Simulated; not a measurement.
## Bands by layer and vacuum level of the (211) face of bcc Rb (8-atom slab)

How far below the vacuum do the levels of the (211) face of bcc Rb (8-atom slab) lie, and where along the normal do they sit?

Calculated with an electronic-structure code; DFT, PBEsol, plane-wave PAW, default files, scalar-relativistic.

### 1. Set-up

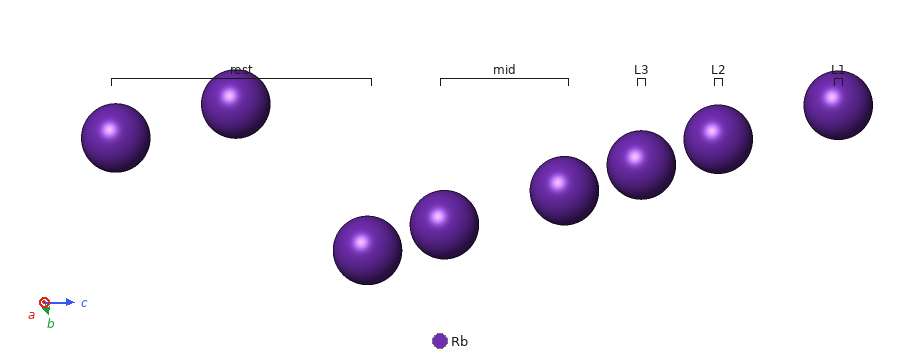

The starting structure, seen from the side, with the c axis across the page (rubidium purple).

The cell holds 8 atoms: 8 Rb. Its edges and angles: a = 9.295 Å, b = 12.533 Å, c = 32.018 Å, α = 90.0°, β = 90.0°, γ = 160.7°. It derives from Rb. How the cell was made: stoichiometric; both faces alike. Regions: L1, 1 atom (1 Rb); L2, 1 atom (1 Rb); L3, 1 atom (1 Rb); mid, 2 atoms (2 Rb); rest, 3 atoms (3 Rb). Vacuum lies along c.

### 2. Relaxing the atoms

The cut or typed positions aren't at rest, and spectra shift with geometry, so the relaxation comes first. 2 atoms are held to stand for the bulk.

Input file input.yaml:

```yaml
crystal:
  lattice:
    - [9.294840975, 0.0, 0.0]
    - [-11.8297976045, 4.1395668416, 0.0]
    - [0.0, 0.0, 32.0176216763]
  atoms:
    - { symbol: Rb, position: [0.083333333, 0.083333333, 0.750137594] }
    - { symbol: Rb, position: [0.75, 0.25, 0.67866971] }
    - { symbol: Rb, position: [0.416666667, 0.416666667, 0.607201826] }
    - { symbol: Rb, position: [0.083333333, 0.583333333, 0.535733942] }
    - { symbol: Rb, position: [0.75, 0.75, 0.464266058] }
    - { symbol: Rb, position: [0.416666667, 0.916666667, 0.392798174] }
    - { symbol: Rb, position: [0.083333333, 0.083333333, 0.32133029] }
    - { symbol: Rb, position: [0.75, 0.25, 0.249862406] }
kpoints:
  mp_grid: { grid: [10, 10, 1] }
scf:
  occupations: { method: fermi_dirac, width: 0.05 }
  n_extra_bands: 8
hamiltonian:
  xc: pbesol
  pseudopotentials: { kind: paw }
output:
  forces: true
  write_potential: true
  volumetric_format: []
relax:
  f_tol: 0.03
  max_steps: 45
  constraints: [{ sites: [3, 4] }]
```

Launch:

```sh
> dft run input.yaml --threads 4 --pin off --max-ram 10240MiB --backend cpu --events-out ev --progress --plain --runs-dir out
```

Numbers of over 12 decimals in the logs are rounded to 6 here.

Output:

```text
basis.fft_grid_basis auto: the FFT boxes are laid along the combinations [[1, 1, 0], [-2, -1, 0], [0, 0, 1]] of the cell's own vectors, 4.854, 7.927 and 32.018 Å long. The dense box has 36×54×216 points. Along the cell's own vectors, as sized, it would have 64×90×216, 2.96 times as many. basis.fft_grid_basis: typed keeps the cell's own vectors: state it where this run's energies or levels are differenced outside the  [...]
scf.n_extra_bands = 8 over 36 filled bands (N_el = 72.0): the run solves 44 bands
Engine: dft, x86_64-unknown-linux-gnu
Pseudopotentials: kind: paw
Pseudopotential: Rb, paw, valence charge 9, recommended cutoff 420 eV (normal), Rb.paw
Functional definition: PBEsol
  exchange = pbesol_x
  correlation = pbesol_c
Crystal: 8 atoms, lattice volume = 1231.930 Å³
Basis set: ecut = 420 eV, 24029 PW (Γ), FFT grids on a1+a2, −2a1−a2, a3, exchange–correlation on 72×108×432 points (8 copies of the dense FFT grid, shifted against one another)
Bands: 44, of which v1, the nominal top of the filled ones, is band 36 counted from 1 (35 counted from 0)
Symmetry: 4 space group operations
Space group: P21/m (ITA 11), of the structure as read, at distance tolerance 1.1e-4 Å
k-points: 36 of 100
Non-local potential: Rb, projectors of the file, l = 0: 3, l = 1: 2, l = 2: 2
PAW form: soft (Blöchl's): semilocal exchange-correlation on the pseudo side does not see the compensation charge
PAW frozen core: Rb, regenerated for the run's functional, and the local potential with it (the file was generated under x = pbe(κ = 0.804, μ = 0.219515), c = pbe(β = 0.066725))
PAW one-centre angular grid: Rb, 110 points (default); XC on 64 Gauss nodes
Initial density: superposition of atomic densities (neutral atoms: chi_scale 0, normalization atom), corrected by the library's trained network
Initial wavefunctions: pseudopotential atomic-orbital guess
Functional: x = pbesol(κ = 0.804, μ = 0.123457), c = pbesol(β = 0.046)
SCF iter   1: F=—  HF=-25735.447820 eV  |F-HF|=—  |Δ(HF+E_count)|=         —  Δρ=7.94e-4  dr2=3.23e-1  ethr=1.77e-3  ⟨swp⟩=17.6  Hψ=9095  notcnv=0
preconditioner: auto → LDOS  [metal: Δε(μ)=0.005 eV  Ē_g=1.530 eV  σ=0.050 eV  W_gap=0.02  n_scr=110 (ndim 8)  ℏωp=3.0 eV  f_vac=0.387  D(μ)=8.45/eV (n_scr^D=24)  β→1.0]
SCF iter   2: F=—  HF=-25735.432468 eV  |F-HF|=—  |Δ(HF+E_count)|=   1.54e-2  Δρ=2.48e-4  dr2=2.04e-2  ethr=4.48e-4  ⟨swp⟩=3.4  Hψ=2180  notcnv=0
SCF iter   3: F=—  HF=-25735.432402 eV  |F-HF|=—  |Δ(HF+E_count)|=   6.63e-5  Δρ=1.18e-4  dr2=3.81e-4  ethr=2.83e-5  ⟨swp⟩=1.9  Hψ=1715  notcnv=0
SCF iter   4: F=—  HF=-25735.432444 eV  |F-HF|=—  |Δ(HF+E_count)|=   4.24e-5  Δρ=3.84e-5  dr2=6.68e-5  ethr=5.30e-7  ⟨swp⟩=2.9  Hψ=2737  notcnv=0
iter 5 did not close the SCF: its close was put off for the readings that it lacked (scf_convergence_deferred on its scf_iter line)
SCF iter   5: F=-25735.432441 eV  HF=-25735.432443 eV  |F-HF|=2.58e-6  |Δ(HF+E_count)|=   1.03e-6  Δρ=1.44e-5  dr2=8.92e-6  ethr=9.28e-8  ⟨swp⟩=2.0  Hψ=2561  notcnv=0
SCF iter   6: F=-25735.432443 eV  HF=-25735.432443 eV  |F-HF|=2.54e-7  |Δ(HF+E_count)|=   4.72e-8  Δρ=4.53e-6  dr2=8.28e-7  ethr=1.24e-8  ⟨swp⟩=11.9  Hψ=14222  notcnv=0
SCF 1 converged in 6 iterations: F = -25735.432443 eV  dr2 = 8.28e-7
  greatest PAW one-centre occupation: 0.975 electrons in one spin orbital (limit 2), on the Rb atom at site 7 (counted from 0), in its partial waves of l = 0
relax step   1: F+E_penalty+E_count = -25735.43244287 eV  Δ(F+E_penalty+E_count) = +0.000e0 eV  max|allowed force component| = 3.770e-2 eV/Å  Δτ_max = 0.0000 Å  (6 SCF iters, dr2 threshold 2.25e-5 eV, accepted)
Initial density: handed on by an earlier stage of this run
Initial wavefunctions: those handed on with the density
iter 1 solved again at ethr=7.59e-7 eV; its pass at ethr=3.10e-3 eV (dr2=5.47e-4 eV) is discarded
SCF iter   1: F=—  HF=-25735.434484 eV  |F-HF|=—  |Δ(HF+E_count)|=         —  Δρ=5.12e-5  dr2=2.73e-4  ethr=7.59e-7  ⟨swp⟩=2.9  Hψ=4588  notcnv=0
preconditioner: auto → LDOS  [metal: Δε(μ)=0.021 eV  Ē_g=1.547 eV  σ=0.050 eV  W_gap=0.11  n_scr=110 (ndim 8)  ℏωp=3.0 eV  f_vac=0.388  D(μ)=8.18/eV (n_scr^D=24)  β→1.0]
SCF iter   2: F=—  HF=-25735.434531 eV  |F-HF|=—  |Δ(HF+E_count)|=   4.76e-5  Δρ=1.91e-5  dr2=1.74e-5  ethr=3.79e-7  ⟨swp⟩=1.6  Hψ=1624  notcnv=0
SCF iter   3: F=—  HF=-25735.434879 eV  |F-HF|=—  |Δ(HF+E_count)|=   3.48e-4  Δρ=1.22e-5  dr2=3.08e-6  ethr=2.42e-8  ⟨swp⟩=2.0  Hψ=2630  notcnv=0
SCF iter   4: F=—  HF=-25735.434878 eV  |F-HF|=—  |Δ(HF+E_count)|=   7.65e-7  Δρ=2.45e-6  dr2=2.09e-7  ethr=4.28e-9  ⟨swp⟩=2.0  Hψ=2601  notcnv=0
SCF iter   5: F=-25735.434879 eV  HF=-25735.434879 eV  |F-HF|=8.61e-9  |Δ(HF+E_count)|=   1.06e-7  Δρ=9.80e-7  dr2=3.88e-8  ethr=1.39e-10  ⟨swp⟩=12.2  Hψ=11523  notcnv=0
SCF 2 converged in 5 iterations: F = -25735.434879 eV  dr2 = 3.88e-8
relax step   2: F+E_penalty+E_count = -25735.43487852 eV  Δ(F+E_penalty+E_count) = -2.436e-3 eV  max|allowed force component| = 3.528e-2 eV/Å  Δτ_max = 0.0256 Å  (5 SCF iters, accepted)
SCF iter   1: F=—  HF=-25735.451199 eV  |F-HF|=—  |Δ(HF+E_count)|=         —  Δρ=3.80e-4  dr2=6.97e-3  ethr=2.61e-4  ⟨swp⟩=6.9  Hψ=5449  notcnv=0
preconditioner: auto → LDOS  [metal: Δε(μ)=0.021 eV  Ē_g=1.557 eV  σ=0.050 eV  W_gap=0.10  n_scr=110 (ndim 8)  ℏωp=3.0 eV  f_vac=0.395  D(μ)=7.89/eV (n_scr^D=24)  β→1.0]
SCF iter   2: F=—  HF=-25735.452197 eV  |F-HF|=—  |Δ(HF+E_count)|=   9.99e-4  Δρ=1.80e-4  dr2=5.67e-4  ethr=9.68e-6  ⟨swp⟩=2.0  Hψ=2936  notcnv=0
SCF iter   3: F=—  HF=-25735.452356 eV  |F-HF|=—  |Δ(HF+E_count)|=   1.59e-4  Δρ=1.02e-4  dr2=2.30e-4  ethr=7.88e-7  ⟨swp⟩=2.1  Hψ=2930  notcnv=0
SCF iter   4: F=—  HF=-25735.452307 eV  |F-HF|=—  |Δ(HF+E_count)|=   4.98e-5  Δρ=1.86e-5  dr2=1.54e-5  ethr=3.20e-7  ⟨swp⟩=2.2  Hψ=2710  notcnv=0
SCF iter   5: F=—  HF=-25735.452671 eV  |F-HF|=—  |Δ(HF+E_count)|=   3.65e-4  Δρ=4.79e-6  dr2=7.98e-7  ethr=2.14e-8  ⟨swp⟩=2.6  Hψ=1859  notcnv=0
SCF iter   6: F=—  HF=-25735.452672 eV  |F-HF|=—  |Δ(HF+E_count)|=   2.00e-7  Δρ=1.78e-6  dr2=1.06e-7  ethr=1.39e-10  ⟨swp⟩=12.5  Hψ=12763  notcnv=0
SCF iter   7: F=-25735.452672 eV  HF=-25735.452672 eV  |F-HF|=2.75e-9  |Δ(HF+E_count)|=   2.12e-8  Δρ=5.38e-7  dr2=9.28e-9  ethr=1.39e-10  ⟨swp⟩=10.8  Hψ=10932  notcnv=0
SCF 3 converged in 7 iterations: F = -25735.452672 eV  dr2 = 9.28e-9
relax step   3: F+E_penalty+E_count = -25735.45267164 eV  Δ(F+E_penalty+E_count) = -1.779e-2 eV  max|allowed force component| = 1.327e-2 eV/Å  Δτ_max = 0.1944 Å  (7 SCF iters, accepted)
SCF iter   1: F=—  HF=-25735.458206 eV  |F-HF|=—  |Δ(HF+E_count)|=         —  Δρ=4.64e-4  dr2=2.71e-2  ethr=1.66e-4  ⟨swp⟩=6.9  Hψ=5593  notcnv=0
preconditioner: auto → LDOS  [metal: Δε(μ)=0.005 eV  Ē_g=1.567 eV  σ=0.050 eV  W_gap=0.03  n_scr=110 (ndim 8)  ℏωp=3.0 eV  f_vac=0.404  D(μ)=7.66/eV (n_scr^D=24)  β→1.0]
SCF iter   2: F=—  HF=-25735.458211 eV  |F-HF|=—  |Δ(HF+E_count)|=   5.00e-6  Δρ=2.06e-4  dr2=1.20e-3  ethr=3.76e-5  ⟨swp⟩=1.6  Hψ=1974  notcnv=0
SCF iter   3: F=—  HF=-25735.458527 eV  |F-HF|=—  |Δ(HF+E_count)|=   3.16e-4  Δρ=1.30e-4  dr2=3.39e-4  ethr=1.67e-6  ⟨swp⟩=2.1  Hψ=2628  notcnv=0
SCF iter   4: F=—  HF=-25735.458429 eV  |F-HF|=—  |Δ(HF+E_count)|=   9.86e-5  Δρ=2.48e-5  dr2=2.13e-5  ethr=4.70e-7  ⟨swp⟩=2.0  Hψ=2574  notcnv=0
SCF iter   5: F=—  HF=-25735.458785 eV  |F-HF|=—  |Δ(HF+E_count)|=   3.56e-4  Δρ=7.52e-6  dr2=1.73e-6  ethr=2.96e-8  ⟨swp⟩=3.5  Hψ=2879  notcnv=0
SCF iter   6: F=—  HF=-25735.458785 eV  |F-HF|=—  |Δ(HF+E_count)|=   9.76e-9  Δρ=1.91e-6  dr2=1.01e-7  ethr=2.41e-9  ⟨swp⟩=2.1  Hψ=2652  notcnv=0
SCF iter   7: F=-25735.458785 eV  HF=-25735.458785 eV  |F-HF|=1.44e-9  |Δ(HF+E_count)|=   2.46e-8  Δρ=6.89e-7  dr2=1.16e-8  ethr=1.39e-10  ⟨swp⟩=11.3  Hψ=11553  notcnv=0
SCF 4 converged in 7 iterations: F = -25735.458785 eV  dr2 = 1.16e-8
relax step   4: F+E_penalty+E_count = -25735.45878498 eV  Δ(F+E_penalty+E_count) = -6.113e-3 eV  max|allowed force component| = 1.932e-2 eV/Å  Δτ_max = 0.1958 Å  (7 SCF iters, accepted)
SCF iter   1: F=—  HF=-25735.459779 eV  |F-HF|=—  |Δ(HF+E_count)|=         —  Δρ=1.26e-4  dr2=1.23e-3  ethr=2.67e-5  ⟨swp⟩=5.1  Hψ=4501  notcnv=0
preconditioner: auto → LDOS  [metal: Δε(μ)=0.015 eV  Ē_g=1.567 eV  σ=0.050 eV  W_gap=0.08  n_scr=110 (ndim 8)  ℏωp=3.0 eV  f_vac=0.405  D(μ)=7.71/eV (n_scr^D=24)  β→1.0]
SCF iter   2: F=—  HF=-25735.459847 eV  |F-HF|=—  |Δ(HF+E_count)|=   6.83e-5  Δρ=7.09e-5  dr2=2.52e-4  ethr=1.70e-6  ⟨swp⟩=2.0  Hψ=2600  notcnv=0
SCF iter   3: F=—  HF=-25735.459856 eV  |F-HF|=—  |Δ(HF+E_count)|=   9.05e-6  Δρ=5.50e-5  dr2=5.37e-5  ethr=3.50e-7  ⟨swp⟩=2.1  Hψ=2893  notcnv=0
SCF iter   4: F=—  HF=-25735.460186 eV  |F-HF|=—  |Δ(HF+E_count)|=   3.30e-4  Δρ=5.44e-6  dr2=2.32e-6  ethr=7.45e-8  ⟨swp⟩=2.1  Hψ=2865  notcnv=0
SCF iter   5: F=—  HF=-25735.460186 eV  |F-HF|=—  |Δ(HF+E_count)|=   7.42e-8  Δρ=2.20e-6  dr2=2.59e-7  ethr=3.22e-9  ⟨swp⟩=2.2  Hψ=1737  notcnv=0
SCF iter   6: F=-25735.460186 eV  HF=-25735.460186 eV  |F-HF|=8.12e-9  |Δ(HF+E_count)|=   5.69e-8  Δρ=7.04e-7  dr2=1.50e-8  ethr=1.39e-10  ⟨swp⟩=12.1  Hψ=11473  notcnv=0
SCF 5 converged in 6 iterations: F = -25735.460186 eV  dr2 = 1.50e-8
relax step   5: F+E_penalty+E_count = -25735.46018602 eV  Δ(F+E_penalty+E_count) = -1.401e-3 eV  max|allowed force component| = 8.919e-3 eV/Å  Δτ_max = 0.0642 Å  (6 SCF iters, accepted)
SCF iter   1: F=—  HF=-25735.460329 eV  |F-HF|=—  |Δ(HF+E_count)|=         —  Δρ=8.33e-5  dr2=2.10e-4  ethr=5.80e-6  ⟨swp⟩=4.1  Hψ=4018  notcnv=0
preconditioner: auto → LDOS  [metal: Δε(μ)=0.004 eV  Ē_g=1.565 eV  σ=0.050 eV  W_gap=0.02  n_scr=110 (ndim 8)  ℏωp=3.0 eV  f_vac=0.404  D(μ)=7.69/eV (n_scr^D=24)  β→1.0]
SCF iter   2: F=—  HF=-25735.460373 eV  |F-HF|=—  |Δ(HF+E_count)|=   4.40e-5  Δρ=5.62e-5  dr2=4.86e-5  ethr=2.91e-7  ⟨swp⟩=2.1  Hψ=2826  notcnv=0
SCF iter   3: F=—  HF=-25735.460723 eV  |F-HF|=—  |Δ(HF+E_count)|=   3.50e-4  Δρ=1.79e-5  dr2=9.84e-6  ethr=6.75e-8  ⟨swp⟩=2.0  Hψ=2837  notcnv=0
SCF iter   4: F=—  HF=-25735.460723 eV  |F-HF|=—  |Δ(HF+E_count)|=   4.19e-7  Δρ=5.16e-6  dr2=1.10e-6  ethr=1.37e-8  ⟨swp⟩=2.0  Hψ=2591  notcnv=0
SCF iter   5: F=-25735.460723 eV  HF=-25735.460723 eV  |F-HF|=3.17e-8  |Δ(HF+E_count)|=   1.89e-7  Δρ=1.15e-6  dr2=8.89e-8  ethr=1.39e-10  ⟨swp⟩=11.4  Hψ=13968  notcnv=0
SCF 6 converged in 5 iterations: F = -25735.460723 eV  dr2 = 8.89e-8
relax step   6: F+E_penalty+E_count = -25735.46072345 eV  Δ(F+E_penalty+E_count) = -5.374e-4 eV  max|allowed force component| = 2.449e-3 eV/Å  Δτ_max = 0.0453 Å  (5 SCF iters, accepted)
NSCF: frozen V_eff on 36 k-points
the search or the solves at the SCF's close seem to have found levels that the self-consistency loop had missed (the run counts 1). By its estimate they hold under 1e-12 electrons; where the run keeps them, the occupations were computed again with them
WARN: The output density's exchange-correlation potential varies sharply where the density is thin. Do not read a vacuum level from v_tot or v_xc, or from such a field of the output density. On a cell that repeats whose density bears no net charge and no dipole along the vacuum's axis use v_es (v_loc + v_h of the components); under efield.dipole_correction with no amplitude use v_es + v_field, which holds any externa [...]
SCF converged after 5 iterations
Free energy (F): -25735.460723 eV
Harris-Foulkes:  -25735.460723 eV  (|F-HF|=3.17e-8)
Internal energy: -25735.397732 eV  (E = F + TS)
E sigma→0 (E₀):  -25735.429228 eV
Entropy (-TS):   -0.062991 eV (-7.874 meV/atom)
Fermi energy:    0.276690 eV
--- Per-component energies (eV) ---
  E_band       = -1073.000889
  E_kinetic    = 1526.374481
  E_local      = -18731.636212  (includes V_loc(G=0)·N_el)
  E_nonlocal   = 1401.394278
  E_hartree    = 8054.701125
  E_xc         = -1021.479747
  E_vxc        = -1073.448038  (∫ρ·V_xc dr)
  E_paw        = -20554.244098  (= ΣΔE_a)
  E_vpaw       = -305.069011  (= ΣTr[D̂ρ^β])
  E_aug_tail   = -0.000010  (compensation charges beyond the density's cutoff)
  E_ewald      = 3588.503085
  E_core_change = 0.989366  (= ΣΔE_core)
  E_smearing   = -0.062991  (= −TS)
  E_closure    = -0.000000  (closes the sum)
  Σ components = -25735.460723   (vs F -25735.460723, Δ=0.00e0)
--- Forces (eV/Å), atoms counted from 1 ---
  atom   1  Rb     0.00083372    -0.00136145     0.00171171
  atom   2  Rb     0.00132265    -0.00215987    -0.00046386
  atom   3  Rb    -0.00109210     0.00178339    -0.00244930
  atom   4  Rb     0.00764062    -0.01247709     0.04056955
  atom   5  Rb    -0.00764062     0.01247709    -0.04056955
  atom   6  Rb     0.00109210    -0.00178339     0.00244930
  atom   7  Rb    -0.00132265     0.00215987     0.00046386
  atom   8  Rb    -0.00083372     0.00136145    -0.00171171
  max |Σ_I F_I| component: 2.60e-18 eV/Å
--- Band table (eV; the first three rows and the last of 36) ---
  k-point 0: bands = [... 32 lower, -1.6834, -1.3868, -0.9150, -0.2788, 0.4154, 0.5773, 0.9142, 1.0426, ... 4 higher]
  k-point 1: bands = [... 32 lower, -1.5722, -1.2786, -0.8114, -0.1846, 0.4412, 0.4839, 0.7303, 1.0367, ... 4 higher]
  k-point 2: bands = [... 32 lower, -1.2484, -0.9637, -0.5099, 0.0880, 0.2948, 0.5260, 0.7415, 0.9126, ... 4 higher]
  k-point 35: bands = [... 32 lower, -0.9629, -0.9629, -0.6872, -0.6872, -0.2602, -0.2602, 0.2593, 0.2593, ... 4 higher]
--- Relaxed structure (6 steps of the walk, 6 accepted, 0 SCFs on fresh bases) ---
  F+E_penalty+E_count = -25735.46072345 eV   max|allowed force component| = 2.449e-3 eV/Å
  atoms:
    - { symbol: Rb, position: [0.112138, 0.112138, 0.738652] }
    - { symbol: Rb, position: [0.680177, 0.180177, 0.678623] }
    - { symbol: Rb, position: [0.446562, 0.446562, 0.602111] }
    - { symbol: Rb, position: [0.083333, 0.583333, 0.535734] }
    - { symbol: Rb, position: [0.750000, 0.750000, 0.464266] }
    - { symbol: Rb, position: [0.386772, 0.886772, 0.397889] }
    - { symbol: Rb, position: [0.153156, 0.153156, 0.321377] }
    - { symbol: Rb, position: [0.721195, 0.221195, 0.261348] }
```

The job ended after 4 min (4 threads of Intel Xeon at 2.70GHz, shared host; peak memory 2.4 GiB; 15 min of CPU time).

Relaxation path:

```
step  energy less that of the first step (eV)  largest force component (eV/Å)
   1                                   0.0000                          0.0377
   2                                  -0.0024                          0.0353
   3                                  -0.0202                          0.0133
   4                                  -0.0263                          0.0193
   5                                  -0.0277                          0.0089
   6                                  -0.0283                          0.0024
```

Forces are held to the 4 operations that the run works with; a distortion that breaks them can't arise in this run.

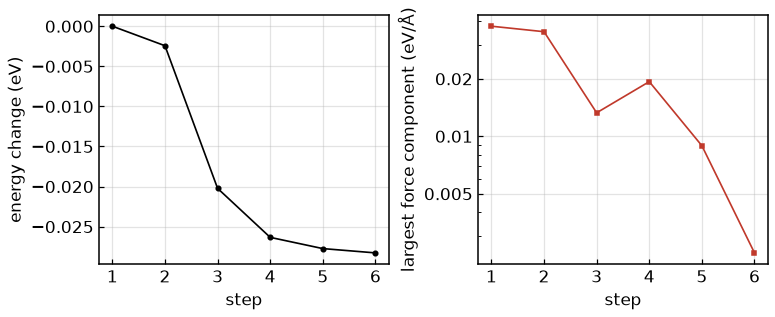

Energy and largest force along the relaxation.

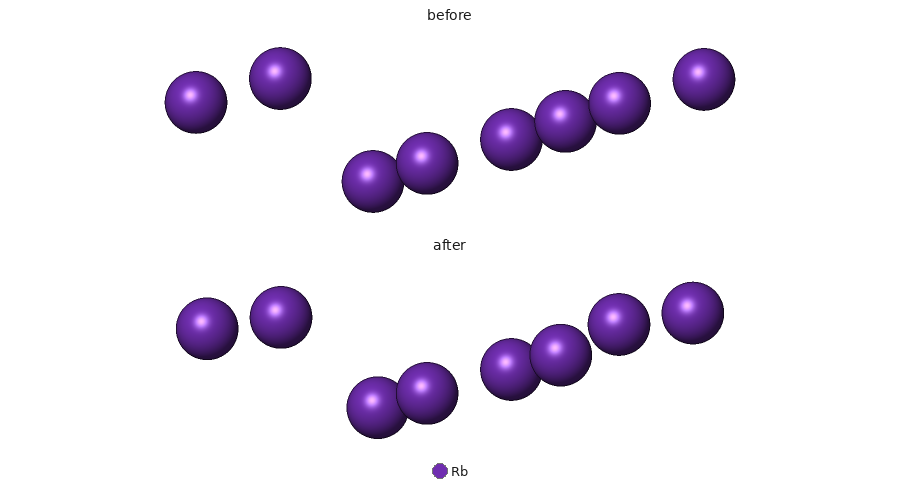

Before and after, at one scale.

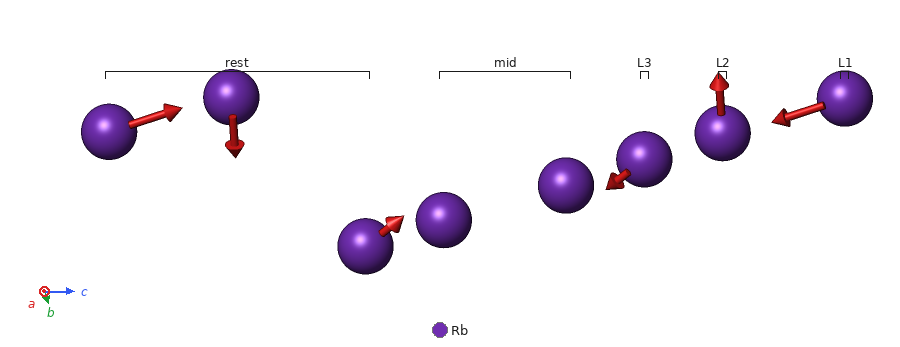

Displacements in the relaxation, exaggerated; the longest in the cell stands for 0.39 Å.

The atoms that moved most (Å):

```
atom      dx      dy      dz  length
 Rb1  -0.073   0.119  -0.368   0.393
 Rb8   0.073  -0.119   0.368   0.393
 Rb7  -0.177   0.289   0.001   0.339
 Rb2   0.177  -0.289  -0.001   0.339
 Rb6   0.076  -0.124   0.163   0.218
 Rb3  -0.076   0.124  -0.163   0.218
```

The relaxed structure:

```cif
data_structure
_symmetry_space_group_name_H-M 'P 1'
_symmetry_Int_Tables_number 1
_cell_length_a 9.2948
_cell_length_b 12.5332
_cell_length_c 32.0176
_cell_angle_alpha 90.000
_cell_angle_beta 90.000
_cell_angle_gamma 160.714
_cell_volume 1231.93
loop_
_atom_site_label
_atom_site_type_symbol
_atom_site_fract_x
_atom_site_fract_y
_atom_site_fract_z
_atom_site_occupancy
Rb1 Rb 0.11214 0.11214 0.73865 1
Rb2 Rb 0.68018 0.18018 0.67862 1
Rb3 Rb 0.44656 0.44656 0.60211 1
Rb4 Rb 0.08333 0.58333 0.53573 1
Rb5 Rb 0.75000 0.75000 0.46427 1
Rb6 Rb 0.38677 0.88677 0.39789 1
Rb7 Rb 0.15316 0.15316 0.32138 1
Rb8 Rb 0.72120 0.22120 0.26135 1
```

This step gave:

```yaml
free_energy: -25735.4607 eV
energy_at_zero_smearing: -25735.4292 eV
smearing_term_ts: 0.06299 eV
fermi_energy: 0.2767 eV
symmetry_operations: 4
work_function_upper_face: 2.159 eV
work_function_lower_face: 2.159 eV
```

The relaxation ends 3.5 meV an atom lower, with a largest force component of 0.0024 eV/Å on the free atoms.

[end of part 1 of 2]

[Logs are printed without paths, hosts, clocks, repeated set-up lines and the standing remarks that a program may print on its own settings, such as how far it seeks lower states.]

[Hosts, paths, dates, database ids (printed as entryN), source tags and the programs' standing remarks are cut or masked in the printed files.]

[Maps of the electrostatic potential energy from the program leave out the sawtooth potential of an applied field or a dipole correction, so their vacuum need not be flat; work functions include it.]
